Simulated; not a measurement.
# C (001): surface energy and levels, part 3 of 4

The task, for C: relax the bulk, then compute energy, relaxation and work function or band edges of the (001) face.

DFT PBEsol, scalar-relativistic, plane waves, PAW. Earlier steps stand in the parts before.

**7. Cutting the (001) slab**

Miller indices refer to the conventional cell of the relaxed bulk, C2/m (No. 12): a = 4.259 Å, b = 2.459 Å, c = 3.891 Å, α = 90.00°, β = 111.25°, γ = 90.00°.

Cut from the relaxed bulk: a (001) slab, 10.9 Å thick as cut, with 15 Å of vacuum; its outer planes are C (top) and C (bottom).

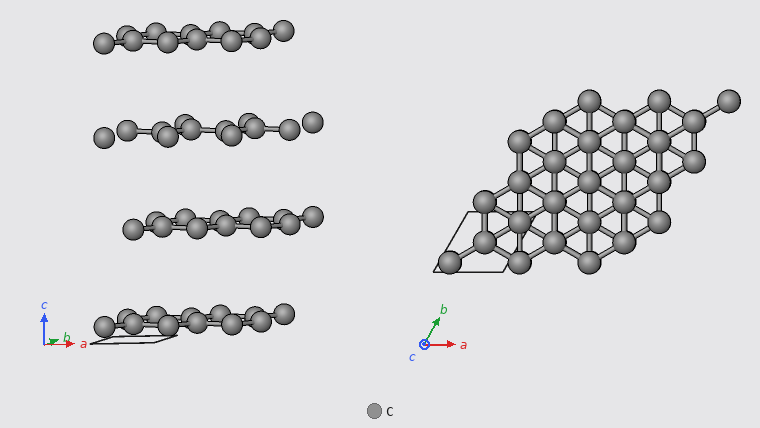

The slab as cut, seen from the side (left, normal up) and from above (right); carbon grey. 3×3 surface cells are drawn (two deep in side views), with atoms on the cell's edges repeated; the outline under the slab is one cell, and the vacuum is left out.

**8. The slab as cut, atoms at the bulk's places**

The cell repeats along c, and a dipole correction in the vacuum removes the field between the copies.

input.yaml reads:

```yaml
crystal:
  lattice:
    - [2.4588653602, 0.0, 0.0]
    - [1.2294348961, 2.129438587, 0.0]
    - [0.0, 0.0, 25.8799844383]
  atoms:
    - { symbol: C, position: [0.1644389437, 0.1644389437, 0.2897992469] }
    - { symbol: C, position: [0.497771102, 0.497771102, 0.2898105861] }
    - { symbol: C, position: [0.4955439665, 0.4955439665, 0.4299293026] }
    - { symbol: C, position: [0.8288761248, 0.8288761248, 0.4299406418] }
    - { symbol: C, position: [0.8266489893, 0.8266489893, 0.5700593582] }
    - { symbol: C, position: [0.1599811476, 0.1599811476, 0.5700706974] }
    - { symbol: C, position: [0.1577540121, 0.1577540121, 0.7101894139] }
    - { symbol: C, position: [0.4910861704, 0.4910861704, 0.7102007531] }
basis:
  ecutwfc: 420
kpoints:
  mp_grid: { grid: [12, 12, 1] }
hamiltonian:
  xc: pbesol
scf:
  occupations: { method: gaussian, width: 0.05 }
output:
  forces: true
  stress: true
  eigenvalues: true
  write_density: true
  write_potential: true
  elf: true
  volumetric_format: npy
efield:
  axis: 3
  dipole_correction: true
  ramp_width: 0.04
```

The run is started by

```bash
$ dft run input.yaml --threads 1 --pin off --max-ram 2560MiB --backend cpu --events-out ev --progress --plain --runs-dir out
```

Standard output:

```text
Warning: RAYON_NUM_THREADS=1 ignored (pool sized by the plan → 1); use --threads N
Engine: dft, x86_64-unknown-linux-gnu
Pseudopotentials: kind: paw
Pseudopotential: C, paw, valence charge 4, recommended cutoff 420 eV (normal), C.paw
Functional definition: PBEsol
  exchange = pbesol_x
  correlation = pbesol_c
Crystal: 8 atoms, lattice volume = 135.508 Å³
Basis set: ecut = 420 eV, 2541 PW (Γ), exchange–correlation on 36×36×360 points (8 copies of the dense FFT grid, shifted against one another)
Bands: 24, of which v1, the nominal top of the filled ones, is band 16 counted from 1 (15 counted from 0)
Symmetry: 2 space group operations
k-points: 43 of 144 (time reversal used)
Non-local potential: C, projectors of the file, l = 0: 2, l = 1: 2, l = 2: 1
PAW form: soft (Blöchl's): semilocal exchange-correlation on the pseudo side does not see the compensation charge
PAW frozen core: C, regenerated for the run's functional, and the local potential with it (the file was generated under x = pbe(κ = 0.804, μ = 0.2195149727645171), c = pbe(β = 0.06672455060314922))
PAW one-centre angular grid: C, 110 points (default); XC on 64 Gauss nodes
Initial density: superposition of atomic densities (neutral atoms: chi_scale 0, normalization atom), corrected by the library's trained network
Initial wavefunctions: pseudopotential atomic-orbital guess
Functional: x = pbesol(κ = 0.804, μ = 0.12345679012345678), c = pbesol(β = 0.046)
SCF iter   1: F=—  HF=-1973.502918 eV  |F-HF|=—  |Δ(HF+E_count)|=         —  Δρ=2.82e-3  dr2=5.98e-3  ethr=1.77e-3  p=0.000 e·Å  D=3.76e-14 V/Å  ΔV_dip=-0.00 eV  dr2_dipole=8.59e-8  V_vac-E_F(+/−)=4.34/4.34 eV  ⟨swp⟩=8.0  Hψ=5995  notcnv=0
efield: sawtooth ramp at fractional position 0.9800 (placed from the atoms, in the widest stretch of the axis that holds none; the zero of the levels goes with the place), width 0.0400; the density the first Hamiltonian is built on has a dipole p = 0.000 e·Å; the dipole correction subtracts the counter field D = 3.76e-14 V/Å, which shifts the + side's vacuum level by -0.00 eV against the − side's; the planar-averaged density in the ramp window peaks in size at 5.4e-5 e/Å³
preconditioner: auto → LDOS  [metal: Δε(μ)=0.000 eV  Ē_g=15.161 eV  σ=0.050 eV  W_gap=0.00  n_scr=16 (ndim 8)  ℏωp=18.0 eV  f_vac=0.445  D(μ)=0.63/eV (n_scr^D=6)  β→1.0]
SCF iter   2: F=—  HF=-1973.507375 eV  |F-HF|=—  |Δ(HF+E_count)|=   4.46e-3  Δρ=8.75e-4  dr2=4.34e-3  ethr=1.87e-5  p=-0.000 e·Å  D=-1.01e-5 V/Å  ΔV_dip=0.00 eV  dr2_dipole=5.86e-8  V_vac-E_F(+/−)=4.31/4.31 eV  ⟨swp⟩=2.8  Hψ=2316  notcnv=0  defer=133
SCF iter   3: F=—  HF=-1973.508505 eV  |F-HF|=—  |Δ(HF+E_count)|=   1.13e-3  Δρ=9.40e-4  dr2=1.31e-2  ethr=1.36e-5  p=-0.000 e·Å  D=-3.90e-6 V/Å  ΔV_dip=0.00 eV  dr2_dipole=1.03e-7  V_vac-E_F(+/−)=4.31/4.31 eV  ⟨swp⟩=2.4  Hψ=1619  notcnv=0  defer=133  recentre
SCF iter   4: F=—  HF=-1973.506400 eV  |F-HF|=—  |Δ(HF+E_count)|=   2.11e-3  Δρ=2.22e-4  dr2=1.74e-4  ethr=1.36e-5  p=-0.000 e·Å  D=-1.22e-5 V/Å  ΔV_dip=0.00 eV  dr2_dipole=2.20e-9  V_vac-E_F(+/−)=4.32/4.32 eV  ⟨swp⟩=2.0  Hψ=1379  notcnv=0  defer=133
SCF iter   5: F=—  HF=-1973.506398 eV  |F-HF|=—  |Δ(HF+E_count)|=   2.36e-6  Δρ=7.63e-5  dr2=6.56e-6  ethr=5.45e-7  p=0.000 e·Å  D=2.08e-6 V/Å  ΔV_dip=-0.00 eV  dr2_dipole=3.11e-8  V_vac-E_F(+/−)=4.32/4.32 eV  ⟨swp⟩=2.1  Hψ=1746  notcnv=0  defer=111
SCF iter   6: F=—  HF=-1973.506406 eV  |F-HF|=—  |Δ(HF+E_count)|=   8.63e-6  Δρ=2.46e-5  dr2=6.62e-7  ethr=2.05e-8  p=-0.000 e·Å  D=-1.71e-6 V/Å  ΔV_dip=0.00 eV  dr2_dipole=1.09e-8  V_vac-E_F(+/−)=4.32/4.32 eV  ⟨swp⟩=2.1  Hψ=1671  notcnv=0  defer=111
SCF iter   7: F=—  HF=-1973.506407 eV  |F-HF|=—  |Δ(HF+E_count)|=   5.18e-7  Δρ=8.39e-6  dr2=1.01e-7  ethr=2.07e-9  p=0.000 e·Å  D=2.41e-6 V/Å  ΔV_dip=-0.00 eV  dr2_dipole=2.65e-9  V_vac-E_F(+/−)=4.32/4.32 eV  ⟨swp⟩=2.0  Hψ=1563  notcnv=0  defer=111
iter 8 met the thresholds in force, and the SCF goes on: an eigenvalue changes by 11.76 meV, over its tolerance of 10.00 meV (output.eigenvalues, Limitations)
SCF iter   8: F=-1973.506407 eV  HF=-1973.506407 eV  |F-HF|=2.07e-8  |Δ(HF+E_count)|=   1.40e-7  Δρ=3.94e-6  dr2=6.00e-8  ethr=3.13e-10  p=-0.000 e·Å  D=-2.07e-6 V/Å  ΔV_dip=0.00 eV  dr2_dipole=1.62e-9  V_vac-E_F(+/−)=4.32/4.32 eV  ⟨swp⟩=17.3  Hψ=8234  notcnv=0
iter 9 met the thresholds in force, and the SCF goes on: an eigenvalue changes by 11.30 meV, over its tolerance of 10.00 meV (output.eigenvalues, Limitations)
SCF iter   9: F=-1973.506407 eV  HF=-1973.506407 eV  |F-HF|=3.85e-8  |Δ(HF+E_count)|=   2.51e-8  Δρ=1.43e-6  dr2=2.62e-9  ethr=1.87e-10  p=0.000 e·Å  D=3.60e-7 V/Å  ΔV_dip=-0.00 eV  dr2_dipole=1.82e-10  V_vac-E_F(+/−)=4.32/4.32 eV  ⟨swp⟩=8.7  Hψ=6627  notcnv=0
Mixer restart at iter 9: flushing history
SCF iter  10: F=-1973.506406 eV  HF=-1973.506407 eV  |F-HF|=1.13e-6  |Δ(HF+E_count)|=   6.15e-8  Δρ=5.34e-6  dr2=6.22e-7  ethr=8.17e-12  p=-0.000 e·Å  D=-2.17e-5 V/Å  ΔV_dip=0.00 eV  dr2_dipole=5.20e-7  V_vac-E_F(+/−)=4.32/4.32 eV  ⟨swp⟩=2.2  Hψ=1585  notcnv=0  κ⁻¹=1.0e0(r=1)
SCF iter  11: F=-1973.506407 eV  HF=-1973.506407 eV  |F-HF|=1.50e-7  |Δ(HF+E_count)|=   1.66e-8  Δρ=2.34e-6  dr2=9.34e-8  ethr=8.17e-12  p=0.000 e·Å  D=4.35e-6 V/Å  ΔV_dip=-0.00 eV  dr2_dipole=5.85e-8  V_vac-E_F(+/−)=4.32/4.32 eV  ⟨swp⟩=8.8  Hψ=6390  notcnv=0
SCF 1 converged in 11 iterations: F = -1973.506407 eV  dr2 = 9.34e-8
WARN: The output density's exchange-correlation potential varies sharply where the density is thin. Do not read a vacuum level from v_tot or v_xc, or from such a field of the output density. On a cell that repeats whose density bears no net charge and no dipole along the vacuum's axis use v_es (v_loc + v_h of the components); under efield.dipole_correction with no amplitude use v_es + v_field, which holds any external_charges[].barrier, or the levels of the report's work_function block, which leave it out; under a non-zero efield.amplitude the vacuum is tilted and has no level; on a cell that repeats and bears such a dipole with no correction it is tilted too, and efield.dipole_correction with no amplitude gives each side of its ramp a level where efield: is served; in a cell that repeats whose density bears a net charge (total_charge, or a fill off its count) it is curved and has none; of a slab under crystal.periodic whose density bears no net charge use v_es, which has a level on each side, short of where the two are joined; of another it falls or rises all the way out and has none; of a slab beside external_charges read slab_vacuum_level instead, which it has where they leave it neutral. The grid or the basis barely resolves most such structure, and the values can differ between equally converged runs; as a rule a tighter scf.convergence.dr2_threshold does not remove it. Where the density itself ripples (under the LDA too) a higher basis.ecutwfc lessens it. The files hold the spikes' plane waves up to the density's cutoff. Files: v_tot_of_output_density and the like, and their columns of v_z.tsv (output.write_potential); v_xc_of_output_density and the like, and their columns of v_comp_z.tsv (output.write_potential_components). Measured: with its Gaussian average of σ = 0.25 Å subtracted twice, the exchange-correlation potential is over 0.1 eV at 134 of the grid points where the equally averaged density (valence and model cores) is under 1e-3 e/Å³, and 0.245 eV at the most among them, at an averaged density of 5.3e-8 e/Å³. The input density's (outcome.potential() and, of a run that writes arrays, v_tot and v_xc) is over 0.1 eV, so measured, at 139 points of its own thin density, 0.243 eV at the most. See output.write_potential in the manual, Limitations
SCF converged after 11 iterations
an eigenvalue changed by more than its tolerance at an iteration that met the thresholds in force, so the SCF went on 2 times, its first undamped step at iteration 9: the last check found none over its tolerance
Free energy (F): -1973.506407 eV
Harris-Foulkes:  -1973.506407 eV  (|F-HF|=1.50e-7)
Internal energy: -1973.505623 eV  (E = F + TS)
E sigma→0 (E₀):  -1973.506015 eV
Entropy (-TS):   -0.000784 eV (-0.098 meV/atom)
Fermi energy:    1.543101 eV
Dipole field:    D = -0.000391 V/Å  (p = -0.000293 e·Å, saw-weighted, corrected)
Work function:   Φ+ = 4.3219 eV   Φ− = 4.3118 eV
Levels:          The Fermi level and band energies are counted from a zero that moves with the ramp; work functions are not
--- Per-component energies (eV) ---
  E_band       = -243.457176
  E_kinetic    = 726.493534
  E_local      = -17164.581007  (includes V_loc(G=0)·N_el)
  E_nonlocal   = 219.345767
  E_hartree    = 8251.973204
  E_xc         = -380.637407
  E_vxc        = -473.039505  (∫ρ·V_xc dr)
  E_paw        = -763.850692  (= ΣΔE_a)
  E_vpaw       = -55.617554  (= ΣTr[D̂ρ^β])
  E_aug_tail   = 0.000068  (compensation charges beyond the density's cutoff)
  E_efield     = 0.000000  (sawtooth field / dipole correction)
  E_vefield    = 0.000000  (∫n·V_field dr)
  E_ewald      = 7137.582106
  E_core_change = 0.168804  (= ΣΔE_core)
  E_smearing   = -0.000784  (= −TS)
  E_closure    = -0.000000  (closes the sum)
  Σ components = -1973.506407   (vs F -1973.506407, Δ=0.00e0)
--- Forces (eV/Å), atoms counted from 1 ---
  atom   1  C     -0.00027835    -0.00016070     0.00011006
  atom   2  C      0.00014964     0.00008639     0.00516399
  atom   3  C     -0.00021216    -0.00012249    -0.01009966
  atom   4  C      0.00016005     0.00009240     0.00998830
  atom   5  C     -0.00016114    -0.00009304    -0.00994706
  atom   6  C      0.00021327     0.00012313     0.01014408
  atom   7  C     -0.00015492    -0.00008944    -0.00518749
  atom   8  C      0.00028369     0.00016379    -0.00013598
  max |Σ_I F_I| component: 3.62e-5 eV/Å
--- Stress (GPa, compression-positive) ---
        0.042157       0.000832       0.001880
        0.000832       0.041196       0.001085
        0.001880       0.001085      -0.062538
  P = ⅓ Tr σ = 0.0069 GPa (0.069 kbar)
--- Band table (eV; the first three rows and the last of 43) ---
  k-point 0: bands = ["-18.0631", "-18.0251", "-17.9743", "-17.9302", "-6.6787", "-6.3726", "-5.9659", "-5.6084", "-1.4534", "-1.4532", "-1.4530", "-1.4528", "-1.4481", "-1.4480", "-1.4448", "-1.4448", "4.9741", "5.2047", "5.7902", "6.5867", "6.9155", "8.2566", "8.7030", "9.8990"]
  k-point 1: bands = ["-17.8975", "-17.8600", "-17.8098", "-17.7661", "-6.4774", "-6.1734", "-5.7693", "-5.4145", "-2.1091", "-2.1072", "-2.1011", "-2.0952", "-1.7998", "-1.7984", "-1.7928", "-1.7877", "5.1915", "5.4257", "6.0069", "6.8080", "7.1263", "8.4686", "8.9000", "9.9503"]
  k-point 2: bands = ["-17.4026", "-17.3664", "-17.3178", "-17.2756", "-5.8779", "-5.5801", "-5.1849", "-4.8388", "-3.7601", "-3.7549", "-3.7447", "-3.7344", "-2.6073", "-2.6049", "-2.5980", "-2.5912", "5.8431", "6.0880", "6.6563", "7.4716", "7.7552", "9.0973", "9.4565", "9.8820"]
  k-point 42: bands = ["-12.7068", "-12.6956", "-12.6776", "-12.6601", "-11.7607", "-11.7511", "-11.7367", "-11.7241", "-4.8905", "-4.8864", "-4.8779", "-4.8692", "-1.0219", "-0.9227", "-0.7850", "-0.6612", "2.9968", "3.1546", "3.3144", "3.4074", "8.8928", "8.9454", "9.0143", "9.0731"]
```

Run time: 8.3 s. Hardware: 1 thread of AMD EPYC 9R45 (Zen 5), shared host; peak memory 0.44 GiB.

From the log: work function 4.32 eV.

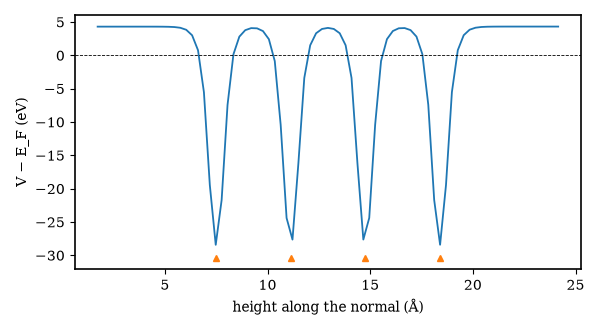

Plane-averaged electrostatic potential energy of an electron across the slab, counted from the Fermi level; triangles mark the atomic planes. The flat parts are the vacuum levels.

The maps below are laid out on this run's own conventional cell (a, b, c = 4.259, 2.459, 25.880 Å).

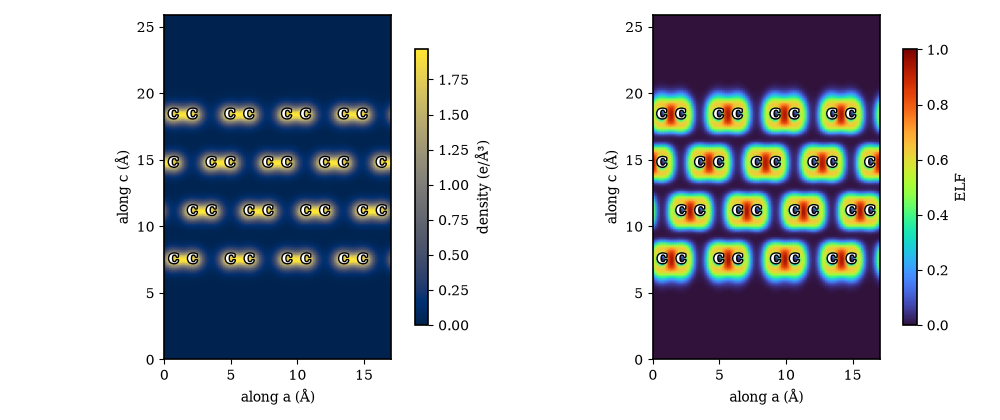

Density (left) and ELF (right) in a lattice plane of the grid's cell (edges 4.26 and 25.88 Å, at 0.000 of the third edge), which holds C. Only atoms in the plane are labelled. Both are smooth fields of the valence electrons: close to the nuclei they are not physical.

Maxima of ELF outside the ion cores: 0.94 on the C–C line, 0.7 Å from C.

[end of part 3 of 4]
